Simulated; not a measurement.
## Run report: B32N31Cl, single-point calculation (part 1 of 2)

- system: B32N31Cl (defect cell, 64 atoms in the cell)
- method: DFT PBE, scalar-relativistic, plane waves, PAW, spin-polarised

The structure derives from a Materials Project entry.

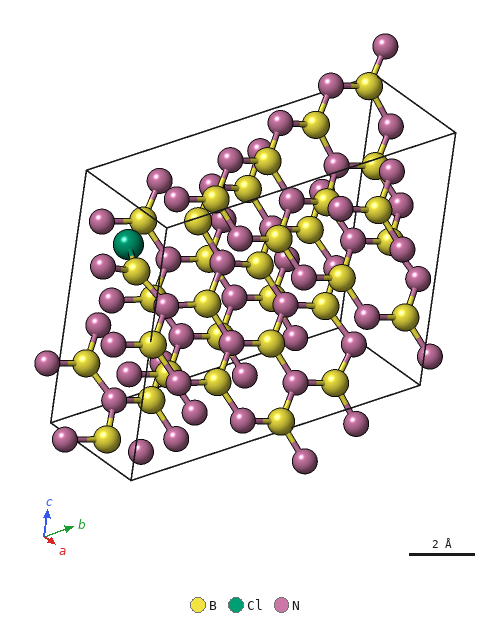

*The structure (ball-and-stick view of the cell of the calculation, seen slightly off an axis; bonded neighbours outside the cell are drawn too). An atom can appear more than once, as a periodic image.*

Near neighbours in the periodic cell (some may lie outside the picture): B has 3 N at 1.44 to 1.49 Å; B has 2 N at 1.45 to 1.51 Å; B has 1 Cl at 1.84 Å and 2 N at 1.42 Å; Cl has 1 B at 1.84 Å; N has 3 B at 1.42 to 1.51 Å.

## Input
```yaml
crystal:
  lattice:
    - [0.0, 6.990632, 4.332182]
    - [5.006528, 6.990631, -4.332182]
    - [-5.006528, 6.990632, -4.332183]
  atoms:
    - { symbol: B, position: [0.2186699213, 0.2832333401, 1.0331659072] }
    - { symbol: B, position: [0.5414341128, 0.4787160403, 0.9792079423] }
    - { symbol: B, position: [0.7175014776, 0.7813548676, 1.0263732786] }
    - { symbol: B, position: [0.0295065593, 0.9729752395, 0.972862995] }
    - { symbol: B, position: [0.4880539013, 0.2748447257, 0.806055412] }
    - { symbol: B, position: [0.7918045485, 0.4786460883, 0.7292972433] }
    - { symbol: B, position: [-0.0379460068, 0.7710448635, 0.7713540059] }
    - { symbol: B, position: [0.2607450429, 0.9626492269, 0.7130864662] }
    - { symbol: B, position: [0.7175894973, 0.2764873078, 0.531309527] }
    - { symbol: B, position: [0.0403564316, 0.4777694455, 0.4786966174] }
    - { symbol: B, position: [0.2149019043, 0.7720837539, 0.5220234771] }
    - { symbol: B, position: [0.5254364325, 0.9714379445, 0.4706717999] }
    - { symbol: B, position: [-0.0393659318, 0.2755714789, 0.2767728168] }
    - { symbol: B, position: [0.2905452355, 0.4782780782, 0.2287184396] }
    - { symbol: B, position: [0.4756006634, 0.7842738537, 0.2749828779] }
    - { symbol: B, position: [0.7917844829, 0.9788506664, 0.2290662907] }
    - { symbol: B, position: [0.7925139837, 0.2290479337, 0.9794762485] }
    - { symbol: B, position: [-0.0393922121, 0.5268278304, 1.0254938877] }
    - { symbol: B, position: [0.2766191391, 0.7207227484, 0.9713231006] }
    - { symbol: B, position: [0.4880327134, 1.0561002753, 1.0247963258] }
    - { symbol: B, position: [0.0294455754, 0.2224127077, 0.7233857638] }
    - { symbol: B, position: [0.2190847999, 0.5251816931, 0.777909368] }
    - { symbol: B, position: [0.5255106278, 0.7202737048, 0.7219105698] }
    - { symbol: B, position: [0.7024478529, 1.0073956846, 0.7572769235] }
    - { symbol: B, position: [0.276500312, 0.2208270657, 0.4710868123] }
    - { symbol: B, position: [0.4756481966, 0.5250754861, 0.5342311221] }
    - { symbol: B, position: [0.789921909, 0.7283451241, 0.4787843316] }
    - { symbol: B, position: [-0.0379075123, 1.0214196262, 0.5209941511] }
    - { symbol: B, position: [0.5413911372, 0.2287500244, 0.2291234539] }
    - { symbol: B, position: [0.7178671847, 0.5286618173, 0.2785812809] }
    - { symbol: B, position: [0.0403900248, 0.7282738433, 0.2282258274] }
    - { symbol: B, position: [0.2190808913, 1.0279635609, 0.2751159511] }
    - { symbol: Cl, position: [0.4563316201, 0.0439004072, 0.7936022048] }
    - { symbol: "N", position: [0.8750506319, 0.3113584309, 0.8120305219] }
    - { symbol: "N", position: [0.0457836758, 0.6063096073, 0.8577579852] }
    - { symbol: "N", position: [0.3451337929, 0.7947667869, 0.7983001311] }
    - { symbol: "N", position: [0.7935051041, 0.104524443, 0.6046541499] }
    - { symbol: "N", position: [0.1151559985, 0.306854715, 0.5575796781] }
    - { symbol: "N", position: [0.3014228832, 0.6071257476, 0.6101434838] }
    - { symbol: "N", position: [0.6136813859, 0.8070524546, 0.5574844904] }
    - { symbol: "N", position: [0.0458047411, 0.1078248327, 0.3562524387] }
    - { symbol: "N", position: [0.3714589669, 0.3102277681, 0.3112749547] }
    - { symbol: "N", position: [0.5551008332, 0.6132647296, 0.3631930911] }
    - { symbol: "N", position: [0.8762706636, 0.8128358953, 0.3132910409] }
    - { symbol: "N", position: [0.3100473669, 0.1193980335, 0.1142920368] }
    - { symbol: "N", position: [0.6303329259, 0.3149741922, 0.065414667] }
    - { symbol: "N", position: [0.796597647, 0.612419579, 0.1097350657] }
    - { symbol: "N", position: [0.1152545239, 0.8071978962, 0.0573342756] }
    - { symbol: "N", position: [0.1004201901, 0.0502086638, 0.8006477568] }
    - { symbol: "N", position: [0.3100403064, 0.3643505431, 0.8693406129] }
    - { symbol: "N", position: [0.6217302698, 0.560976129, 0.8110637214] }
    - { symbol: "N", position: [0.7934248187, 0.8547028403, 0.8544191743] }
    - { symbol: "N", position: [0.3450111841, 0.0477953426, 0.5451300315] }
    - { symbol: "N", position: [0.5663312577, 0.3589960991, 0.6282454781] }
    - { symbol: "N", position: [0.8762958411, 0.5628668944, 0.5632822094] }
    - { symbol: "N", position: [0.0424875075, 0.8530194769, 0.6029625001] }
    - { symbol: "N", position: [0.6216698817, 0.0605929574, 0.3113759488] }
    - { symbol: "N", position: [0.7966496039, 0.3598333816, 0.3623628213] }
    - { symbol: "N", position: [0.1251118618, 0.562253912, 0.3126945395] }
    - { symbol: "N", position: [0.301400438, 0.8601955913, 0.35704523] }
    - { symbol: "N", position: [0.8750595375, 0.0616031106, 0.0617938066] }
    - { symbol: "N", position: [0.0437199784, 0.3609200593, 0.1108562183] }
    - { symbol: "N", position: [0.3715337607, 0.5608813243, 0.060705479] }
    - { symbol: "N", position: [0.566227794, 0.878274938, 0.1088765981] }
magnetization:
  spin_polarized: true
basis:
  ecutwfc: 420
  fft_grid_basis: typed
kpoints:
  mp_grid: { grid: [2, 2, 2] }
hamiltonian:
  xc: pbe
  pseudopotentials: { kind: paw }
scf:
  occupations: { method: gaussian, width: 0.05 }
  n_extra_bands: 23
output:
  forces: true
  stress: false
  eigenvalues: true
  bader: false
  write_density: false
  volumetric_format: npy
  populations: true
  band_densities:
    - { e_range: [-2.19, -1.58] }
    - { e_range: [1.58, 2.19] }
    - { e_range: [1.56, 1.76] }
    - { e_range: [-1.77, -1.56] }
  dos:
    e_range: [-30, 8]
    de: 0.02
    method: { smearing: { sigma: 0.03, scheme: gaussian } }
    projected: { site_lists: { B: [B], Cl: [Cl], "N": ["N"] } }
checkpoint:
  read: start.run
  write: ck
  compress: false
  write_wavefunctions: false
  write_every: 100000
```

Run as:
```bash
dft run input.yaml --threads 4 --pin off --max-ram 10240MiB --backend cpu --events-out ev --progress --plain --runs-dir out
```

## The program's output
```
Warning: checkpoint.read: spin seed differs: saved fca65a90f7a7…, current ec00cef56297…; the loaded state replaces the seed-built initial guess (but the starting_ns of a DFT+U solve that opens without the state's occupation matrices), so the run may converge into the producing seed's basin, or, where the symmetry group that follows from this deck's starting moments and starting_ns does not hold the saved magnetisation, lose that magnetisation at its first build. Where atoms have moved since the state was saved, this difference can also decide whether moments are moved with them. A self-consistent run of this deck without the state starts from its starting moments and, under a DFT+U term, its starting_ns
scf.n_extra_bands = 23 over 129 filled bands (N_el = 258.0): the run solves 152 bands
Engine: dft, aarch64-unknown-linux-gnu
Pseudopotentials: kind: paw
Pseudopotential: B, paw, valence charge 3, recommended cutoff 420 eV (normal), B.paw
Pseudopotential: Cl, paw, valence charge 7, recommended cutoff 420 eV (normal), Cl.paw
Pseudopotential: N, paw, valence charge 5, recommended cutoff 420 eV (normal), N.paw
Functional definition: PBE
  parameter kappa = 0.804
  parameter beta = 0.06672455060314922
  exchange = pbe_x(kappa = kappa, mu = beta*pi^2/3)
  correlation = pbe_c(beta = beta)
Crystal: 64 atoms, lattice volume = 606.485 Å³
Basis set: ecut = 420 eV, 11845 PW (Γ), exchange–correlation on 120×144×144 points (8 copies of the dense FFT grid, shifted against one another)
Bands: 152, of which v1, the nominal top of the filled ones, is band 129 counted from 1 (128 counted from 0)
Symmetry: 1 space group operations
Space group: P1 (ITA 1), of the structure as read, at distance tolerance 8.5e-5 Å
k-points: 8
Non-local potential: B, projectors of the file, l = 0: 2, l = 1: 2, l = 2: 1
Non-local potential: Cl, projectors of the file, l = 0: 2, l = 1: 2, l = 2: 2
Non-local potential: N, projectors of the file, l = 0: 2, l = 1: 2, l = 2: 1
PAW form: soft (Blöchl's): semilocal exchange-correlation on the pseudo side does not see the compensation charge
PAW one-centre angular grid: B, 110 points (default); XC on 64 Gauss nodes
PAW one-centre angular grid: Cl, 110 points (default); XC on 64 Gauss nodes
PAW one-centre angular grid: N, 110 points (default); XC on 64 Gauss nodes
Initial density: read from a saved state, or passed on in memory by an earlier SCF of this step, an earlier step, the calling program or the single point that the run made first
Stability of the state it starts from, as read at its close in the collinear treatment: not read negative (Ritz values of 1 − χ₀K, real part plus size of imaginary part, from 0.84 to 0.88, by its mixing steps under no symmetry); its run was given moments
Initial wavefunctions: pseudopotential atomic-orbital guess
Functional: x = pbe(κ = 0.804, μ = 0.2195149727645171), c = pbe(β = 0.06672455060314922)
iter 1 solved again at ethr=6.51e-8 eV; its pass at ethr=3.10e-3 eV (dr2=1.68e-4 eV) is discarded
SCF iter   1: F=—  HF=-18046.117115 eV  |F-HF|=—  |Δ(HF+E_count)|=         —  Δρ=5.24e-7 (↑4.57e-7 ↓5.24e-7)  dr2=4.18e-9  dr2_m=1.68e-10  M=0.000 μB ∫|m|=0.000 μB  β_m=0.30  ethr=6.51e-8  ⟨swp⟩=4.0  Hψ=18558  notcnv=0
eigensolver tolerance schedule: the retry pair's looser diagonalisation over-reported the residual by 40138.27 of it (diagonalisation noise at 5.36 of the residual, at the tolerance the schedule requests for it); recorded, not acted on — ethr = c·dr2/N_el stays at c = 1.0e-1
preconditioner: auto → Resta (q_TF=auto, 2.366 Å⁻¹)  ε∞=4.7  [insulator: Δε(μ)=3.180 eV  Ē_g=12.666 eV  σ=0.050 eV  W_gap=1.00  n_scr=136 (ndim 8)  ℏωp=24.2 eV  f_vac=0.061  D(μ)=0.00/eV (n_scr^D=0)  ε∞_Penn≈4.7]
spin=Collinear: Resta preconditioning applied to the charge; magnetization (m = ρ↑ − ρ↓) channel mixes plain (no charge-response kernel on spin).
SCF iter   2: F=—  HF=-18046.116529 eV  |F-HF|=—  |Δ(HF+E_count)|=   5.86e-4  Δρ=2.69e-7 (↑2.69e-7 ↓2.39e-7)  dr2=1.07e-9  dr2_m=1.04e-10  M=0.000 μB ∫|m|=0.000 μB  β_m=0.27  ethr=1.62e-12  ⟨swp⟩=8.9  Hψ=10692  notcnv=0
SCF iter   3: F=-18046.116529 eV  HF=-18046.116529 eV  |F-HF|=2.29e-10  |Δ(HF+E_count)|=  1.09e-11  Δρ=1.89e-7 (↑1.89e-7 ↓1.73e-7)  dr2=5.32e-10  dr2_m=7.67e-11  M=0.000 μB ∫|m|=0.000 μB  ethr=1.00e-12  ⟨swp⟩=1.0  Hψ=4928  notcnv=0
SCF 1 converged in 3 iterations: F = -18046.116529 eV  dr2 = 5.32e-10
  greatest PAW one-centre occupation: 0.916 electrons in one spin orbital (limit 2), on the Cl atom at site 32 (counted from 0), in its partial waves of l = 0
SCF converged after 3 iterations
Magnetization: 0.0000 μB (129.0000 up, 129.0000 down)
Absolute magnetization: 0.0000 μB (∫|ρ↑−ρ↓|, with the PAW one-centre terms)
Spin contamination: 0.0000 ħ² per cell (⟨S²⟩ above its minimum at these occupations)
Per-site moments (μB) at R_I (Å): [(4.537787531746886e-8, 0.5929947601894191), (-8.141093967624204e-9, 0.5963586947756986), (7.549698803032657e-8, 0.5972554136610669), (-5.4150830233225815e-9, 0.5969743195025363), (-6.846463097669552e-7, 0.5980701932289646), (-7.081948062376245e-9, 0.5961790419466758), (5.8599208021058974e-8, 0.5942333936093069), (-4.750520594549847e-9, 0.6009661547444098), (7.514456946111197e-8, 0.5972813699003591), (-2.7701841826114957e-9, 0.5966295406279357), (3.7755148567699e-8, 0.5981557419934335), (-5.61437998748522e-9, 0.5977692450584543), (4.309719512061894e-8, 0.5956933556056808), (-3.269036619263221e-9, 0.5958122033481958), (6.06544670890549e-8, 0.5955956845563924), (-6.655769616591337e-9, 0.5961772478323075), (-1.1125514936205569e-8, 0.5965575124472283), (4.268062827556143e-8, 0.5957071444710501), (-2.7431335401733707e-9, 0.5974621839505166), (-6.857330047592424e-7, 0.5980096382338665), (-5.547432916051337e-9, 0.5969858686070444), (4.17773197933076e-8, 0.5969509506959115), (-5.395192156766758e-9, 0.5977535690790908), (-5.994627994264928e-7, 0.5874843288103686), (-2.7181622981157148e-9, 0.597495430666246), (6.026508571686323e-8, 0.5956125680193851), (-4.2836844417294404e-9, 0.5968210925555189), (5.794675535043903e-8, 0.5942349578724492), (-8.001148368590654e-9, 0.5963613011083938), (4.187956130314119e-8, 0.5935498778144663), (-2.8065416766343156e-9, 0.5966259754608113), (4.1891613503861904e-8, 0.5969284758490593), (1.5934526607575358e-7, 0.757993820424256), (1.8574200063678232e-8, 0.5965575124472283), (-1.2479906165150017e-7, 0.5942333936093069), (2.1932633796111977e-8, 0.5980407948865847), (4.924281174944007e-7, 0.5874843288103686), (5.49592132173465e-9, 0.5969858686070444), (-9.117907944768642e-8, 0.5956125680193851), (9.430891868321862e-9, 0.5982193728072592), (-1.2354509003063556e-7, 0.5942349578724492), (9.069225112838333e-9, 0.5963613011083938), (-1.3544820332486483e-7, 0.5935498778144663), (1.0497926113000831e-8, 0.5961772478323075), (5.663505775155286e-7, 0.5944186646112335), (3.632526540775921e-8, 0.5966272361556427), (-1.228460200272387e-7, 0.596828723931933), (5.349285344443151e-9, 0.5969743195025363), (3.735686118097963e-8, 0.5984099487814251), (5.668906587954722e-7, 0.5943770826416598), (7.806095312191097e-9, 0.5965539484123896), (4.913203342320843e-7, 0.5875481904760401), (2.248025268716496e-8, 0.5980655465805992), (5.721577847671198e-7, 0.5972813699003591), (9.997354826360624e-9, 0.5961790419466758), (-1.0760272932409885e-7, 0.5971021650155757), (6.501443362915751e-9, 0.5965689485348311), (-1.2415559733901007e-7, 0.5968201852190568), (7.050925634016419e-9, 0.5958122033481958), (-9.189438513219964e-8, 0.5955956845563924), (1.784077058456819e-8, 0.596568689847327), (-1.1219302774114239e-7, 0.5929947601894191), (7.66522591175732e-9, 0.5963586947756986), (5.692552460819037e-7, 0.5972554136610669)]
Free energy (F): -18046.116529 eV
Harris-Foulkes:  -18046.116529 eV  (|F-HF|=2.29e-10)
Internal energy: -18046.116529 eV  (E = F + TS)
E sigma→0 (E₀):  -18046.116529 eV
Fermi energy:    6.765565 eV
--- Per-component energies (eV) ---
  E_band       = -672.851436
  E_kinetic    = 5878.587980
  E_local      = -11729.103523  (includes V_loc(G=0)·N_el)
  E_nonlocal   = 1831.062116
  E_hartree    = 3876.237855
  E_xc         = -2992.848976
  E_vxc        = -3700.373041  (∫ρ·V_xc dr)
  E_paw        = -7147.260946  (= ΣΔE_a)
  E_vpaw       = -705.504359  (= ΣTr[D̂ρ^β])
  E_aug_tail   = 0.003181  (compensation charges beyond the density's cutoff)
  E_ewald      = -7762.794217
  E_smearing   = -0.000000  (= −TS)
  E_closure    = -0.000000  (closes the sum)
  Σ components = -18046.116529   (vs F -18046.116529, Δ=0.00e0)
```

Timing: the run behind this (64 atoms in its input, 3 SCF iterations) took 75 s of wall time on 4 threads of Arm Neoverse N1, with a peak memory of 3 GiB. The host was shared, and the program was a development build.
